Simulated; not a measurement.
## Ba7ZrTi8O24: single-point calculation (part 1 of 2)

- system: Ba7ZrTi8O24 (defect cell, 40 atoms in the cell)
- method: DFT PBE, scalar-relativistic, plane waves, PAW, spin-polarised

The structure derives from an entry of the Crystallography Open Database.

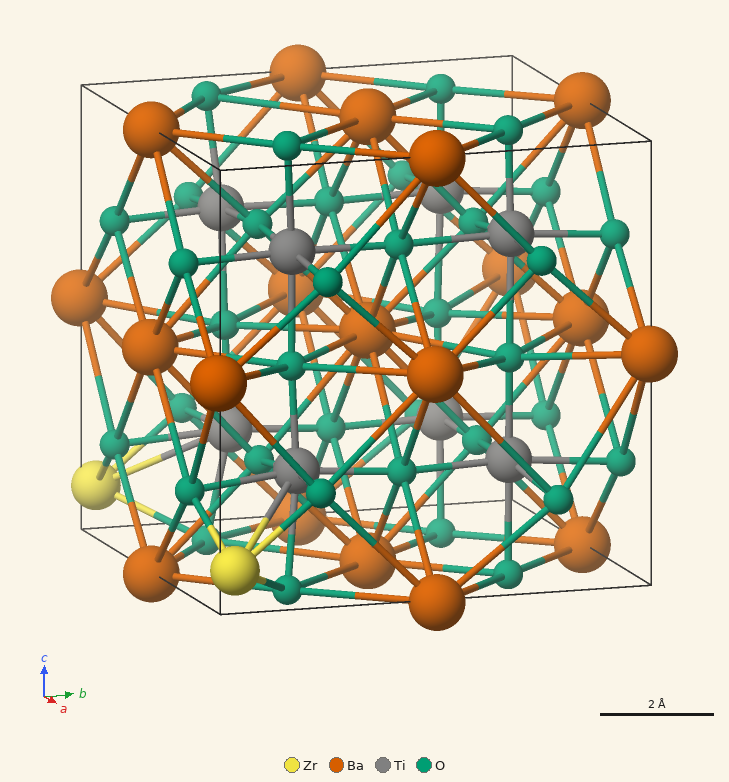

**Figure 1.** The input geometry (ball-and-stick view of the cell of the calculation, seen slightly off an axis). An atom can appear more than once, as a periodic image.

Key numbers

```tsv
quantity	value
outcome	converged
electrons treated	322
free energy	−79509.3424 eV
Fermi energy	12.624 eV
gap on the k-point mesh	none (metallic)
net moment of the cell	−0.07 μB
integrated absolute moment	0.09 μB
largest force (length of the vector)	0.056 eV/Å
hardware	4 threads of Arm Neoverse V2, 24 GiB of memory available, shared host
wall time	3 min (CPU time 12 min)
peak memory	3.8 GiB
```

Notes on the run: the state was not tested for a lower one.

Input
```yaml
crystal:
  lattice:
    - [7.971, 0.0, 0.0]
    - [0.0, 5.6738, 5.6903]
    - [0.0, -5.6738, 5.6903]
  atoms:
    - { symbol: Zr, position: [4.6428e-06, 0.0338464659, 0.0964118969] }
    - { symbol: Ba, position: [5.02658e-05, -0.0044032947, 0.5209374977] }
    - { symbol: Ba, position: [3.23026e-05, 0.5025418035, -0.0060408579] }
    - { symbol: Ba, position: [5.92903e-05, 0.4984307709, 0.5077860528] }
    - { symbol: Ba, position: [0.4999158801, 0.0011569305, -0.0048449518] }
    - { symbol: Ba, position: [0.4999724057, -0.0017016748, 0.5058811048] }
    - { symbol: Ba, position: [0.5000045675, 0.5035100298, -0.0083665297] }
    - { symbol: Ba, position: [0.5000003681, 0.5022979218, 0.5106944046] }
    - { symbol: Ti, position: [0.2571739686, 0.2595000994, 0.2572876], spin: -0.01 }
    - { symbol: Ti, position: [0.2445139396, 0.2448075984, 0.7543824059], spin: -0.01 }
    - { symbol: Ti, position: [0.2524592827, 0.7502001528, 0.2510681629], spin: -0.01 }
    - { symbol: Ti, position: [0.2473781221, 0.7535670622, 0.7606380306] }
    - { symbol: Ti, position: [0.7428125783, 0.2594410383, 0.2573082199], spin: -0.01 }
    - { symbol: Ti, position: [0.7555487637, 0.2448513577, 0.7544576076], spin: -0.01 }
    - { symbol: Ti, position: [0.7475630975, 0.7501623566, 0.2511611357], spin: -0.01 }
    - { symbol: Ti, position: [0.7526768626, 0.753656053, 0.7607782743] }
    - { symbol: O, position: [3.16516e-05, 0.2330631176, 0.2575767069] }
    - { symbol: O, position: [2.238e-05, 0.2490665548, 0.7320701523] }
    - { symbol: O, position: [-6.8701e-06, 0.784179674, 0.206797834] }
    - { symbol: O, position: [-1.30334e-05, 0.7454255261, 0.7473490486] }
    - { symbol: O, position: [0.5000150839, 0.251109967, 0.2351321581] }
    - { symbol: O, position: [0.5000086377, 0.2471908454, 0.7671091807] }
    - { symbol: O, position: [0.5000253221, 0.7562082889, 0.2466780678] }
    - { symbol: O, position: [0.5000339876, 0.7480079704, 0.7371928301] }
    - { symbol: O, position: [0.2603523968, 0.2488712477, 0.493708035] }
    - { symbol: O, position: [0.2093996911, 0.2230556796, 1.0006606014] }
    - { symbol: O, position: [0.2407338354, 0.7482891509, 0.4833486749] }
    - { symbol: O, position: [0.2579380141, 0.7508242632, 0.9915992825] }
    - { symbol: O, position: [0.7397227891, 0.248871188, 0.4936649054] }
    - { symbol: O, position: [0.7907760807, 0.2230199804, 1.0006264241] }
    - { symbol: O, position: [0.7593041701, 0.7483153737, 0.4832916817] }
    - { symbol: O, position: [0.7420948343, 0.7508374223, 0.9915911289] }
    - { symbol: O, position: [0.2444538194, 0.4994549975, 0.2421638242] }
    - { symbol: O, position: [0.2495937318, 0.4938245646, 0.7529015355] }
    - { symbol: O, position: [0.230175465, 1.0030678467, 0.2344290961] }
    - { symbol: O, position: [0.2520312516, 0.9959199281, 0.7423981956] }
    - { symbol: O, position: [0.755581678, 0.4994717335, 0.2420890196] }
    - { symbol: O, position: [0.7504098568, 0.4938445602, 0.752859391] }
    - { symbol: O, position: [0.7698008714, 1.0030970696, 0.2343125311] }
    - { symbol: O, position: [0.7479877315, 0.9959193528, 0.7423612667] }
magnetization:
  spin_polarized: true
basis:
  ecutwfc: 420
  fft_grid_basis: typed
kpoints:
  mp_grid: { grid: [2, 2, 2] }
hamiltonian:
  xc: pbe
  pseudopotentials: { kind: paw }
scf:
  occupations: { method: gaussian, width: 0.05 }
  n_extra_bands: 15
output:
  forces: true
  stress: false
  eigenvalues: true
  bader: false
  write_density: false
  volumetric_format: npy
  populations: true
  band_densities:
    - { e_range: [-0.25, 0.25] }
    - { e_range: [-1.2, 0.0] }
    - { e_range: [0.0, 1.2] }
  dos:
    e_range: [-30, 8]
    de: 0.02
    method: { smearing: { sigma: 0.03, scheme: gaussian } }
    projected: { site_lists: { Ba: [Ba], O: [O], Ti: [Ti], Zr: [Zr] } }
checkpoint:
  read: start.run
  write: ck
  compress: false
  write_wavefunctions: false
  write_every: 100000
```

Launch command:
```bash
dft run input.yaml --threads 4 --pin off --max-ram 10240MiB --backend cpu --events-out ev --progress --plain --runs-dir out
```

The program's output
```
Warning: the band count 176 (scf.n_extra_bands) hosts the net moment |M| = 0.0600 μB (N_el = 322) but caps the reachable moment at 2·n_bands − N_el = 30.0000 μB, below the 202 bands that the automatic rule leaves for it — a moment growing past the seed, or the majority channel's smearing tail, pins there with fewer empty majority states than that count leaves; raise or omit scf.n_extra_bands unless the cap is intended
Warning: checkpoint.read: spin seed differs: saved 615a1bde26a3…, current 2414eb428117…; the loaded state replaces the seed-built initial guess (but the starting_ns of a DFT+U solve that opens without the state's occupation matrices), so the run may converge into the producing seed's basin, or, where the symmetry group that follows from this deck's starting moments and starting_ns does not hold the saved magnetisation, lose that magnetisation at its first build. Where atoms have moved since the state was saved, this difference can also decide whether moments are moved with them. A self-consistent run of this deck without the state starts from its starting moments and, under a DFT+U term, its starting_ns
scf.n_extra_bands = 15 over 161 filled bands (N_el = 322.0): the run solves 176 bands
Engine: dft, aarch64-unknown-linux-gnu
Pseudopotentials: kind: paw
Pseudopotential: Zr, paw, valence charge 12, recommended cutoff 420 eV (normal), Zr.paw
Pseudopotential: Ba, paw, valence charge 10, recommended cutoff 420 eV (normal), Ba.paw
Pseudopotential: Ti, paw, valence charge 12, recommended cutoff 420 eV (normal), Ti.paw
Pseudopotential: O, paw, valence charge 6, recommended cutoff 420 eV (normal), O.paw
Functional definition: PBE
  parameter kappa = 0.804
  parameter beta = 0.06672455060314922
  exchange = pbe_x(kappa = kappa, mu = beta*pi^2/3)
  correlation = pbe_c(beta = beta)
Crystal: 40 atoms, lattice volume = 514.697 Å³
Basis set: ecut = 420 eV, 10019 PW (Γ), exchange–correlation on 108×108×108 points (8 copies of the dense FFT grid, shifted against one another)
Bands: 176, of which v1, the nominal top of the filled ones, is band 161 counted from 1 (160 counted from 0)
Symmetry: 1 space group operations
Space group: P1 (ITA 1), of the structure as read, at distance tolerance 8.0e-5 Å
Magnetic group: BNS 1.1 (UNI 1), of the structure as read, at distance tolerance 8.0e-5 Å
k-points: 8
Non-local potential: Zr, projectors of the file, l = 0: 3, l = 1: 2, l = 2: 2, l = 3: 2
Non-local potential: Ba, projectors of the file, l = 0: 3, l = 1: 2, l = 2: 2, l = 3: 2
Non-local potential: Ti, projectors of the file, l = 0: 3, l = 1: 2, l = 2: 3, l = 3: 1
Non-local potential: O, projectors of the file, l = 0: 2, l = 1: 2, l = 2: 1
PAW form: soft (Blöchl's): semilocal exchange-correlation on the pseudo side does not see the compensation charge
PAW one-centre angular grid: Zr, 590 points (default); XC on 64 Gauss nodes
PAW one-centre angular grid: Ba, 194 points (default); XC on 64 Gauss nodes
PAW one-centre angular grid: Ti, 590 points (default); XC on 64 Gauss nodes
PAW one-centre angular grid: O, 110 points (default); XC on 64 Gauss nodes
Initial density: read from a saved state, or passed on in memory by an earlier SCF of this step, an earlier step, the calling program or the single point that the run made first
Stability of the state it starts from, as read at its close in the collinear treatment: could not be told (a value of 1 − χ₀K of 0.019, by a stability probe under no symmetry); its run was given moments
Starting moments: Σ|m| = 0.06 μB on 6 of 40 sites; this step starts from the density that it was given
Initial wavefunctions: pseudopotential atomic-orbital guess
Functional: x = pbe(κ = 0.804, μ = 0.2195149727645171), c = pbe(β = 0.06672455060314922)
iter 1 solved again at ethr=5.01e-8 eV; its pass at ethr=3.10e-3 eV (dr2=1.61e-4 eV) is discarded
SCF iter   1: F=—  HF=-79509.341556 eV  |F-HF|=—  |Δ(HF+E_count)|=         —  Δρ=4.81e-7 (↑3.49e-7 ↓4.81e-7)  dr2=6.98e-9  dr2_m=5.99e-11  M=-0.072 μB ∫|m|=0.091 μB  β_m=0.30  ethr=5.01e-8  ⟨swp⟩=4.0  Hψ=23375  notcnv=0
eigensolver tolerance schedule: the retry pair's looser diagonalisation over-reported the residual by 23144.32 of it (diagonalisation noise at 0.60 of the residual, at the tolerance the schedule requests for it); recorded, not acted on — ethr = c·dr2/N_el stays at c = 1.0e-1
preconditioner: auto → Kerker (q_TF=auto, 2.523 Å⁻¹)  [metal: Δε(μ)=0.057 eV  Ē_g=9.670 eV  σ=0.050 eV  W_gap=0.45  n_scr=146 (ndim 8)  ℏωp=25.1 eV  f_vac=0.003  D(μ)=10.54/eV (n_scr^D=76)]
spin=Collinear: Kerker preconditioning applied to the charge; magnetization (m = ρ↑ − ρ↓) channel mixes plain (no charge-response kernel on spin).
SCF iter   2: F=—  HF=-79509.342383 eV  |F-HF|=—  |Δ(HF+E_count)|=   8.27e-4  Δρ=2.04e-7 (↑1.82e-7 ↓2.04e-7)  dr2=2.00e-9  dr2_m=4.13e-11  M=-0.072 μB ∫|m|=0.091 μB  β_m=0.31  ethr=2.17e-12  ⟨swp⟩=8.1  Hψ=11058  notcnv=0
SCF iter   3: F=-79509.342383 eV  HF=-79509.342383 eV  |F-HF|=1.18e-9  |Δ(HF+E_count)|=  7.28e-11  Δρ=1.54e-7 (↑1.54e-7 ↓1.47e-7)  dr2=1.51e-9  dr2_m=3.09e-11  M=-0.072 μB ∫|m|=0.091 μB  ethr=1.00e-12  ⟨swp⟩=1.0  Hψ=5716  notcnv=0
SCF 1 converged in 3 iterations: F = -79509.342383 eV  dr2 = 1.51e-9
  greatest PAW one-centre occupation: 0.999 electrons in one spin orbital (limit 2), on the Ti atom at site 14 (counted from 0), in its partial waves of l = 0
NSCF: frozen V_eff on 8 k-points
SCF converged after 3 iterations
Magnetization: -0.0716 μB (160.9642 up, 161.0358 down)
Absolute magnetization: 0.0912 μB (∫|ρ↑−ρ↓|, with the PAW one-centre terms)
Spin contamination: 0.0002 ħ² per cell (⟨S²⟩ above its minimum at these occupations)
Per-site moments (μB) at R_I (Å): [(-0.0002176167869042011, 0.8505801087649203), (-7.50204095701918e-5, 1.095030024309692), (-8.282459601756331e-5, 1.145665529805968), (-9.955718745879836e-5, 1.1101086777827998), (-7.65558178969495e-5, 1.1103595762289462), (-9.662346138739277e-5, 1.128041952867984), (-0.00011474748360035235, 1.1311096981993596), (-9.85294977225725e-5, 1.1093023944874552), (-0.0062151553582464785, 0.7844222007408062), (-0.006351572004880362, 0.8074120023618901), (-0.006858562562206105, 0.7709129336282895), (-0.004948974614743119, 0.7663821890766256), (-0.00611850194656331, 0.7841990977978935), (-0.006229486127104736, 0.8073736367308713), (-0.006707667061938746, 0.7704179529349663), (-0.004804476969746871, 0.7658964353655977), (8.525954692239114e-5, 0.8500229218916228), (0.00030710218791893965, 0.8073736367308713), (0.00019844938481607263, 0.8503769497242397), (0.000268660067376261, 0.8148435310165161), (0.00042920263077916924, 0.8021870644377411), (0.00031041013802767697, 0.8411729251201022), (0.00045981695633648764, 0.8142947116393233), (0.00025237273455520724, 0.8345774427760307), (0.0004433686393841416, 0.7844222007408062), (0.00021318348008702925, 0.8274031853636361), (0.0003527772346681112, 0.7709129336282895), (0.00045409407940593245, 0.7663821890766256), (0.000436142332617977, 0.7841990977978935), (0.0002110736239228442, 0.8271197979320716), (0.0003430946222548798, 0.7704179529349663), (0.0004399597157350493, 0.7658964353655977), (0.0005106701108956081, 0.7979087873021694), (0.00039179807923422796, 0.8255862918146312), (0.00010518659438109734, 0.8430239024324597), (0.0003844893760193368, 0.805569609948636), (0.0005016460283827836, 0.7981866531535964), (0.00038013946399909965, 0.8255127705875637), (0.00010400148664973499, 0.8432753001111991), (0.0003736181725092005, 0.8053184787187123)]
Free energy (F): -79509.342383 eV
Harris-Foulkes:  -79509.342383 eV  (|F-HF|=1.18e-9)
Internal energy: -79509.329207 eV  (E = F + TS)
E sigma→0 (E₀):  -79509.335795 eV
Entropy (-TS):   -0.013175 eV (-0.329 meV/atom)
Fermi energy:    12.624456 eV
--- Per-component energies (eV) ---
  E_band       = -1277.040317
  E_kinetic    = 7925.054971
  E_local      = -17700.047130  (includes V_loc(G=0)·N_el)
  E_nonlocal   = 1656.103735
  E_hartree    = 6892.112937
  E_xc         = -3922.821164
  E_vxc        = -4421.133264  (∫ρ·V_xc dr)
  E_paw        = -51688.001068  (= ΣΔE_a)
  E_vpaw       = -2521.303837  (= ΣTr[D̂ρ^β])
  E_aug_tail   = 0.059533  (compensation charges beyond the density's cutoff)
  E_ewald      = -22671.791020
  E_smearing   = -0.013175  (= −TS)
  E_closure    = -0.000000  (closes the sum)
  Σ components = -79509.342383   (vs F -79509.342383, Δ=0.00e0)
```
